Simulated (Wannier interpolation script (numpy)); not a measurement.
# Where the Berry curvature of InBi sits

InBi in the cubic space group F4̄3m, with a = 6.767 Å. The curvature comes from a PBE run with spin–orbit coupling in the unnamed code, interpolated by Wannier functions on 4 × 4 × 4 k-points. The map shows the z component of the Berry curvature of the filled states on the plane through Γ at right angles to [0 1 1], over one repeat of the reciprocal lattice. x, y and z run along the cube edges.

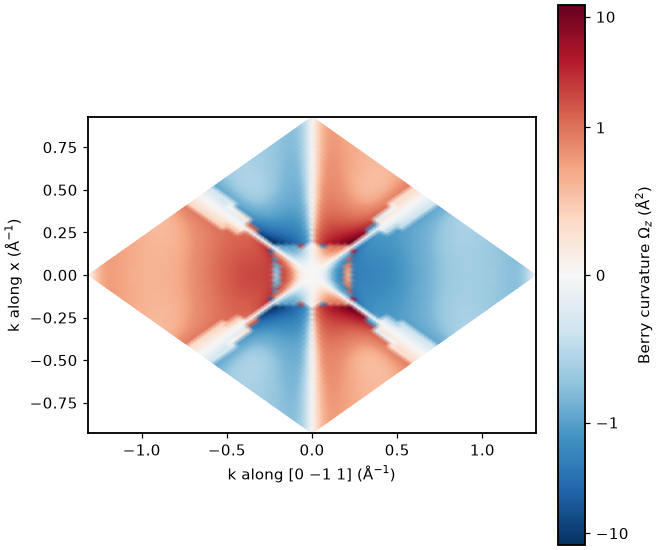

The curvature is uneven: 18 % of the points hold half of its total size. Sampled on 61 × 61 points, the values run from −12.9 to 12.9 Å², and the colour scale is logarithmic away from zero. The points lie 0.027 Å⁻¹ apart; finer structure doesn't show, so thin lines can break up into dashes, and the extremes depend on the spacing. Without magnetism the curvature is odd in k and cancels over the whole zone. It shows only where the crystal lacks a centre of inversion. The structure is taken as given: this run doesn't tell whether it is the form that the compound takes at room conditions.

Values given without a source come from calculations.

Measured cost: 10 s on 2 threads of Arm Neoverse V2, shared host (Wannier interpolation script, sums over meshes up to 80×80×80, PBE, spin-orbit, InBi, 2 atoms, k-mesh 4×4×4, cutoff 760 eV). The earlier runs whose files it reads are not counted.
